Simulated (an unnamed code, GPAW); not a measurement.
## WSO (model structure): second-harmonic generation and kin

Aim: the second-order susceptibility of WSO (model structure), which has no centre of inversion. The structure is a model built here, which may or may not match a known phase. The cell is first relaxed with the unnamed code.

Calculated with GPAW 26.7.0; DFT, LDA, plane-wave PAW (GPAW data sets), scalar-relativistic, independent-particle second-harmonic generation.

### Step 1. Set-up

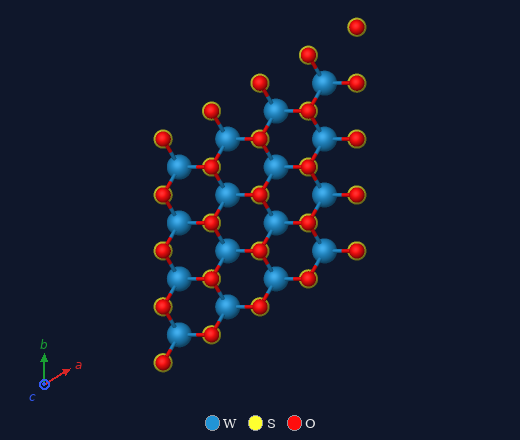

The cell as given, from above (tungsten blue, sulfur yellow, oxygen red). 4×4×1 cells are drawn. Bonds to atoms that aren't drawn are left out. Some periodic images of atoms are drawn too.

The cell holds 3 atoms: 1 W, 1 S and 1 O. Cell: a = 2.860 Å, b = 2.860 Å, c = 29.470 Å, α = 90.0°, β = 90.0°, γ = 60.0°. The S of the upper face replaced by O in a single layer of WS2. Vacuum lies along c. The height across the vacuum is the one that the program set for its solve, not the one typed.

### Step 2. Relaxation

Spectra hang on bond lengths, so the cell is first brought to its minimum.

This step: DFT, LDA, plane-wave PAW, default files, scalar-relativistic, relaxation (unnamed code).

The input, input.yaml:

```yaml
crystal:
  lattice:
    - [2.8600274251, 0.0, 0.0]
    - [1.4300137125, 2.4768564056, 0.0]
    - [0.0, 0.0, 19.130357]
  atoms:
    - { symbol: W, position: [0.3333333333, 0.3333333333, 0.49911008] }
    - { symbol: S, position: [0.0, 0.0, 0.4259033] }
    - { symbol: O, position: [0.0, 0.0, 0.5740967] }
  periodic: [true, true, false]
kpoints:
  mp_grid: { grid: [9, 9, 1] }
scf:
  occupations: { method: fermi_dirac, width: 0.05 }
hamiltonian:
  xc: lda
output:
  forces: true
  stress: true
  write_density: true
  write_potential: true
  elf: true
  volumetric_format: npy
relax:
  f_tol: 0.02
  max_steps: 50
  cell: {}
```

The run is started by

```sh
$ dft run input.yaml --threads 1 --pin off --max-ram 4096MiB --backend cpu --events-out ev --progress --plain --runs-dir out
```

Numbers of over 12 decimals in the logs are rounded to 6 here.

The log of the run:

```text
[...]
cell:  # Å, volume = 222.7474 Å³
    - [2.954276, 2.981876283014375e-11, 0]
    - [1.477138, 2.558478, 0]
    - [0, 0, 29.469985]
  atoms:
    - { symbol: W, position: [0.333333, 0.333333, 0.329815] }
    - { symbol: S, position: [-3.317760463490784e-17, 1.130782710290298e-17, 0.274704] }
    - { symbol: O, position: [-3.618858951438903e-17, 1.1307827102902967e-17, 0.368624] }
[key lines of the parts left out:]
SCF converged after 7 iterations
Free energy (F): -11556.156397 eV
Fermi energy:    -5.047226 eV
P = ½ c Tr σ = -0.0007 N/m
```

Elapsed: 39 s, on 1 thread of Arm Neoverse V2, shared host; peak memory 0.38 GiB.

With the open boundary the program solves in a cell lengthened to 29.5 Å along the normal; volumes below are of that cell.

The steps of the relaxation:

| step | energy less that of the first step (eV) | largest force component (eV/Å) | volume (Å³) |
| --- | --- | --- | --- |
| 1 | 0.0000 | 12.2431 | 208.76 |
| 2 | -1.6313 | 1.5443 | 219.47 |
| 3 | -1.6758 | 0.2648 | 223.58 |
| 4 | -1.6783 | 0.0415 | 222.21 |
| 5 | -1.6782 | 0.0095 | 222.43 |
| 6* | -1.6882 | 0.0122 | 222.43 |
| 7 | -1.6881 | 0.0045 | 222.75 |
| 8* | -1.6882 | 0.0045 | 222.75 |

Relaxation steps marked * repeat the geometry before them on a plane-wave basis chosen anew for their cell, so energy and pressure can jump there.

Forces are held to the 6 operations that the run works with; a distortion that breaks them can't arise in this run.

| cell as run | before | after | change |
| --- | --- | --- | --- |
| a (Å) | 2.860 | 2.954 | +3.3 % |
| b (Å) | 2.860 | 2.954 | +3.3 % |

The atoms that moved most (Å, along periodic axes as changes of fractional coordinates times the final cell, across vacuum about the mean position):

| atom | dx | dy | dz | length |
| --- | --- | --- | --- | --- |
| W1 | 0.000 | 0.000 | 0.171 | 0.171 |
| O3 | 0.000 | 0.000 | -0.119 | 0.119 |
| S2 | 0.000 | 0.000 | -0.052 | 0.052 |

Final coordinates:

```
W S O
1.0
     2.95428    0.00000    0.00000
     1.47714    2.55848    0.00000
     0.00000    0.00000   29.46999
W S O
1 1 1
Direct
  0.33333 0.33333 0.32982
  0.00000 0.00000 0.27470
  0.00000 0.00000 0.36862
```

The relaxation ends with a largest force component of 0.0045 eV/Å.

### Step 3. Ground state

First the ground state: is it a metal or has it a gap?

This step: DFT, LDA, plane-wave PAW (GPAW data sets), scalar-relativistic, ground state (GPAW 26.7.0).

The cell differs from the one that the last finished run ended in (c 29.470 → 19.130 Å).

The input, gs.py:

```python
from ase import Atoms
from ase.dft.bandgap import bandgap
from gpaw import GPAW, PW, FermiDirac

atoms = Atoms(['W', 'S', 'O'],
              cell=[[2.954275840789, 0.000000000000, 0.000000000000],
                    [1.477137920394, 2.558477927910, 0.000000000000],
                    [0.000000000000, 0.000000000000, 19.130357000000]],
              scaled_positions=[[0.333333333333, 0.333333333333, 0.512557018500],
                                [1.000000000000, 0.000000000000, 0.427658983000],
                                [1.000000000000, 0.000000000000, 0.572341017000]],
              pbc=[True, True, False])
atoms.calc = GPAW(mode=PW(400), xc='LDA', kpts={'size': (9, 9, 1), 'gamma': True},
                  occupations=FermiDirac(0.05), maxiter=150, txt='gs.txt')
print('energy (eV)', atoms.get_potential_energy())
print('Fermi level (eV)', atoms.calc.get_fermi_level())
print('valence electrons', atoms.calc.get_number_of_electrons())
print('gap (eV)', bandgap(atoms.calc, output=None)[0])
print('direct gap (eV)', bandgap(atoms.calc, direct=True, output=None)[0])
atoms.calc.write('gs.gpw')
```

The run is started by

```sh
$ OMP_NUM_THREADS=1 python gs.py
```

The log of the run:

```text
__  _  _
 | _ |_)|_||  |
 |__||  | ||/\| - 26.7.0

Versions:
  Python: 3.12.14
  ASE:    3.29.0
  Numpy:  2.5.5
  Scipy:  1.18.1
  Libxc:  7.0.0

Input parameters:
  mode=PW(ecut=400.0),
  kpts=MonkhorstPack(size=(9, 9, 1), gamma=True),
  maxiter=150,
  occupations=Occupations(name='fermi-dirac', width=0.05, fixmagmom=False),
  xc=XC(name='LDA')

Diagonalizing LCAO Hamiltonian
Converting LCAO to pw mode

          O
[...]
|         18 |         3.398 |     0.000 |
|         19 |         4.311 |     0.000 |

Gap: 1.671 eV
Transition (v -> c):
  (s=0, k=0, n=12, [0.00, 0.00, 0.00]) -> (s=0, k=4, n=13, [0.33, -0.33, 0.00])
Direct/indirect transitions are different
Direct gap: 2.503 eV
Transition at: (s=0, k=0, n=12, [0.00, 0.00, 0.00])
vacuum-level: 4.304  # V

--- standard output ---
energy (eV) -25.646997
Fermi level (eV) -0.706190
valence electrons 26.0
gap (eV) 1.670899
direct gap (eV) 2.503030
[key lines of the parts left out:]
Converged in 14 steps
Free energy:     -25.646997
dipole moment: (-30.286342, -17.485828, -0.086912)  # |e|*Ang
```

This step gave:

- energy: -25.65 eV
- Fermi energy: -0.7062 eV
- gap on the k-mesh: 1.671 eV
- direct gap on the mesh: 2.503 eV
- electrons: 26

There is a gap, 1.67 eV on this mesh (points off the mesh can give less).

### Step 4. Momentum matrix elements

Second-order sums need momentum matrix elements between all pairs of bands on a mesh that isn't folded by the point group.

This step: DFT, LDA, plane-wave PAW (GPAW data sets), scalar-relativistic, bands at fixed density, momentum matrix elements (GPAW 26.7.0).

The input, nlo.py:

```python
from ase.dft.bandgap import bandgap
from gpaw import GPAW, FermiDirac
from gpaw.nlopt.matrixel import make_nlodata

calc = GPAW('gs.gpw').fixed_density(kpts={'size': (24, 24, 1), 'gamma': True}, nbands=32, convergence={'bands': 26},
                                    occupations=FermiDirac(0.001), symmetry={'point_group': False, 'time_reversal': True}, txt='nlo.txt')
print('gap (eV)', bandgap(calc, output=None)[0])
print('direct gap (eV)', bandgap(calc, direct=True, output=None)[0])
print('top band over the Fermi level (eV)', min(calc.get_eigenvalues(kpt=k)[25] for k in range(len(calc.get_ibz_k_points()))) - calc.get_fermi_level())
calc.write('nlo.gpw', mode='all')
make_nlodata('nlo.gpw', ni=0, nf=26).write('mml.npz')
```

The run is started by

```sh
$ OMP_NUM_THREADS=1 python nlo.py
```

The log of the run:

```text
Diagonalizing LCAO Hamiltonian
Converting LCAO to pw mode
convergence criteria:
- Maximum integral of absolute [eigenst]ate change: 4e-08 eV^2 / valence electron
maximum number of iterations: 150

SCF iterations
|iter     |      energy | eigst |  dens |
|iter:   1||             | +2.27 |       |
|iter:   2||             | +0.91 |       |
|iter:   3||             | -0.53 |       |
[...]
|iter:   8||             | -6.27 |       |
|iter:   9||             | -7.17 |       |
|iter:  10||             | -7.77c|       |
SCF steps: 10
  __  _  _
 | _ |_)|_||  |
[...]
Versions:
  Python: 3.12.14
  ASE:    3.29.0
  Numpy:  2.5.5
  Scipy:  1.18.1
  Libxc:  7.0.0

Input parameters:
  mode=PW(ecut=400.0),
  convergence={'bands': 26},
  gpts=array([14, 14, 90]),
  kpts=MonkhorstPack(size=(24, 24, 1), gamma=True),
  maxiter=150,
  nbands=32,
  occupations=Occupations(name='fermi-dirac', width=0.001, fixmagmom=False),
  parallel={},
  symmetry=Symmetry(point_group=False),
  xc=XC(name='LDA')

--- standard output ---
gap (eV) 1.670899
direct gap (eV) 2.481399
top band over the Fermi level (eV) 10.123299
Calculating momentum matrix elements for spin channel 0.
```

Read-outs, printed or worked out from the files:

```
direct gap on the mesh : 2.481 eV
```

### Step 5. Second-harmonic generation

χ(2) couples two photons to one and vanishes in a crystal with a centre of inversion.

This step: DFT, LDA, plane-wave PAW (GPAW data sets), scalar-relativistic, independent-particle second-harmonic generation (GPAW 26.7.0).

The input, shg.py:

```python
import numpy as np
from gpaw.mpi import world
from gpaw.nlopt.basic import NLOData
from gpaw.nlopt.shg import get_shg

nlodata = NLOData.load('mml.npz', comm=world)
w = np.linspace(0.05, 6, 121)
for pol in ['xxy', 'xxz', 'zxx', 'zzz']:
    x = get_shg(nlodata, freqs=w, eta=0.1, pol=pol, eshift=0.5, gauge='lg', out_name=f'shg_{pol}.npy')
    np.savetxt(f'shg_{pol}.txt', np.c_[w, x[1].real * 1e12, x[1].imag * 1e12], fmt='%.5g', header='eV, Re and Im chi(2) in pm/V')
```

The run is started by

```sh
$ OMP_NUM_THREADS=1 python shg.py
```

The log of the run:

```text

--- standard output ---
Calculating SHG spectrum (in 1 cores).
Calculation in the lg gauge for element xxy.

Calculating SHG spectrum (in 1 cores).
Calculation in the lg gauge for element xxz.

Calculating SHG spectrum (in 1 cores).
Calculation in the lg gauge for element zxx.

Calculating SHG spectrum (in 1 cores).
Calculation in the lg gauge for element zzz.
```

Numbers from this step:

```
largest chi(2) component at low energy : 42.24 nm pm/V
largest chi(2) at a resonance          : 302.6 nm pm/V
```

Table of |χ(2)(−2ω;ω,ω)| by pump photon energy; values in nm pm/V:

| pump photon energy (eV) | xxy | xxz | zxx | zzz |
| --- | --- | --- | --- | --- |
| 1 | 71.8 | 16.0 | 11.9 | 18.1 |
| 2 | 182 | 43.1 | 34.5 | 27.0 |
| 3 | 279 | 79.9 | 86.7 | 37.7 |
| 4 | 156 | 106 | 275 | 87.0 |
| 5 | 72.3 | 48.4 | 78.5 | 19.8 |
| 6 | 49.6 | 55.2 | 65.7 | 37.9 |

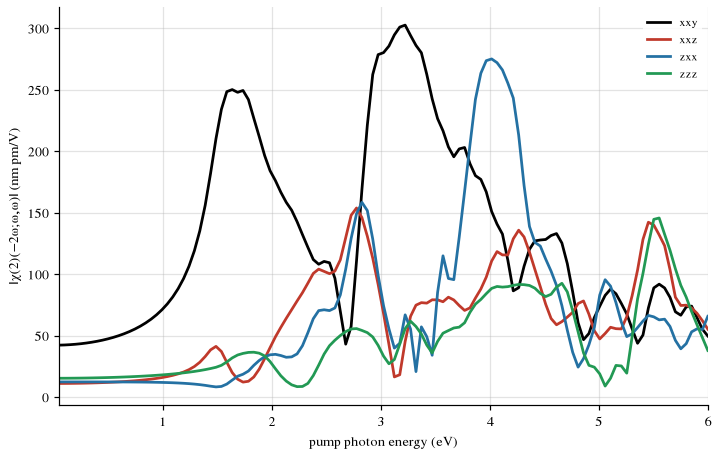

|χ(2)(−2ω;ω,ω)|, plotted against pump photon energy.

### Step 6. Shift current

Without inversion, absorption moves charge within the cell, which gives a direct current under uniform light.

This step: DFT, LDA, plane-wave PAW (GPAW data sets), scalar-relativistic, independent-particle shift current (GPAW 26.7.0).

The input, shift.py:

```python
import numpy as np
from ase.units import Ha
from gpaw.mpi import world
from gpaw.nlopt.basic import NLOData
from gpaw.nlopt.shift import get_shift

nlodata = NLOData.load('mml.npz', comm=world)
w = np.linspace(0.0, 8, 121)
for pol in ['xxy', 'xxz', 'zxx', 'zzz']:
    x = get_shift(nlodata, freqs=w, eta=0.1, pol=pol, eshift=0.5 / Ha, Etol=0.01, out_name=f'shift_{pol}.npy')
    np.savetxt(f'shift_{pol}.txt', np.c_[w, x[1].real * 1e6], fmt='%.5g', header='eV, sigma in uA/V^2')
```

The run is started by

```sh
$ OMP_NUM_THREADS=1 python shift.py
```

The log of the run:

```text

--- standard output ---
Calculating shift current (in 1 cores).
Calculation for element xxy.

Calculating shift current (in 1 cores).
Calculation for element xxz.

Calculating shift current (in 1 cores).
Calculation for element zxx.

Calculating shift current (in 1 cores).
Calculation for element zzz.
```

Numbers from this step:

```
largest shift conductivity in size : 22.00 nm uA/V²
```

Shift-current conductivity against photon energy; values in nm uA/V²:

| photon energy (eV) | xxy | xxz | zxx | zzz |
| --- | --- | --- | --- | --- |
| 0 | 0 | 0 | 0 | 0 |
| 1 | 0.0191 | 0.0250 | -0.00696 | 0.00810 |
| 2 | 0.0555 | 0.0748 | -0.0211 | 0.0222 |
| 3 | 4.87 | 2.51 | 2.04 | 0.0638 |
| 4 | -1.00 | -0.454 | -5.75 | 1.77 |
| 5 | 5.39 | 6.30 | 1.17 | -0.345 |
| 6 | 12.4 | 14.6 | 6.84 | 4.47 |
| 7 | 10.1 | 5.98 | 2.82 | 5.26 |
| 8 | 5.34 | 6.59 | -0.828 | 6.99 |

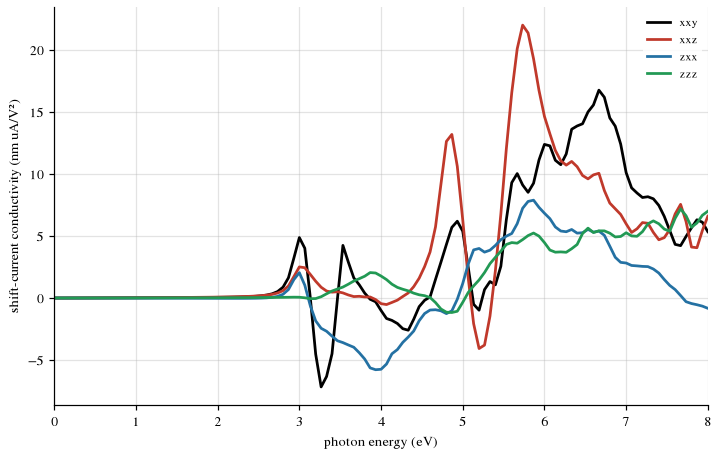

Shift-current conductivity against photon energy.

### Step 7. Broadening in the shift current, 0.2 eV

Only the lines' width or shape changes, not the transitions.

The input, shift.py:

```python
import numpy as np
from ase.units import Ha
from gpaw.mpi import world
from gpaw.nlopt.basic import NLOData
from gpaw.nlopt.shift import get_shift

nlodata = NLOData.load('mml.npz', comm=world)
w = np.linspace(0.0, 8, 121)
for pol in ['xxy', 'xxz']:
    x = get_shift(nlodata, freqs=w, eta=0.2, pol=pol, eshift=0.5 / Ha, Etol=0.01, out_name=f'shift_{pol}.npy')
    np.savetxt(f'shift_{pol}.txt', np.c_[w, x[1].real * 1e6], fmt='%.5g', header='eV, sigma in uA/V^2')
```

The run is started by

```sh
$ OMP_NUM_THREADS=1 python shift.py
```

The log of the run:

```text

--- standard output ---
Calculating shift current (in 1 cores).
Calculation for element xxy.

Calculating shift current (in 1 cores).
Calculation for element xxz.
```

Numbers from this step:

```
largest shift conductivity in size : 16.50 nm uA/V²
```

Shift-current conductivity against photon energy; values in nm uA/V²:

| photon energy (eV) | xxy | xxz |
| --- | --- | --- |
| 0 | 0 | 0 |
| 1 | 0.0381 | 0.0498 |
| 2 | 0.109 | 0.148 |
| 3 | 1.87 | 1.63 |
| 4 | -0.551 | 0.248 |
| 5 | 3.64 | 5.49 |
| 6 | 10.6 | 13.7 |
| 7 | 10.3 | 6.37 |
| 8 | 5.67 | 5.65 |

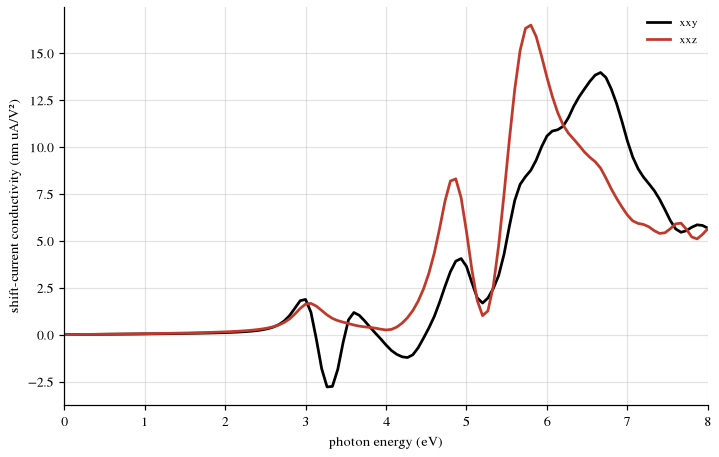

Shift-current conductivity, plotted against photon energy.

### Step 8. Summary of results

- largest chi(2) component at low energy (second-harmonic generation, xxy, scissors 0.5 eV): 42.2 nm pm/V
- largest shift conductivity in size (shift current, scissors 0.5 eV): 22.0 nm uA/V²
- largest shift conductivity in size (broadening in the shift current, 0.2 eV, scissors 0.5 eV): 16.5 nm uA/V²

In words: The largest component at low energy is 42.2 nm pm/V with a scissors shift of 0.5 eV; the highest resonance of the components run reaches 303 nm pm/V on the program's fine grid, a height that hangs on mesh and broadening. Heights and fine structure depend on the k-mesh and the broadening typed. These are independent-particle sums without local fields or excitons; the scissors shift is typed, and χ(2) falls as the gap grows. The scripts print values over the cell's volume; the tables give them times the cell height, 1.91 nm. Spin-orbit coupling is left out although heavy atoms are present.

[Machine, clock and banner lines and Python warnings are left out of the logs.]

[Logs are printed without paths, hosts, clocks, repeated set-up lines and the standing remarks that a program may print on its own settings, such as how far it seeks lower states.]

[Hosts, paths, dates, database ids (printed as entryN), source tags and the programs' standing remarks are cut or masked in the printed files.]
